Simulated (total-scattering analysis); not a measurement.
# Neighbours and bond angles in liquid Fe

Liquid Fe at 2350 K, in a periodic box of 432 atoms; classical molecular dynamics, 2NN MEAM potential (Wang, Kwon, Kim and Lee, npj Comput. Mater. 9, 60 (2023)). The density is 6.73 g/cm³. All curves are averages over 5.2 ps.

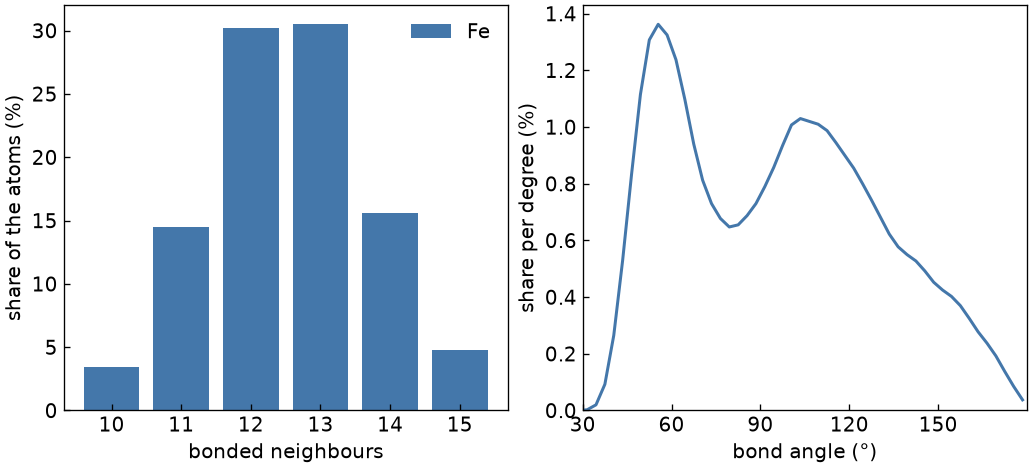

Two atoms count as bonded up to 3.50 Å for Fe–Fe, the first minimum of their pair function. Fe atoms have 12 or 13 neighbours about equally often (30 and 30 %; 12.55 on average). The angles between two bonds at an atom cluster around 56° and 104°. An angle near 60° belongs to three atoms that are all neighbours of one another, as in dense packings.

Run time: 4.3 min on 1 thread of Arm Neoverse V2, shared host (LAMMPS, dynamics of 29023 steps in all, Fe, 432 atoms).
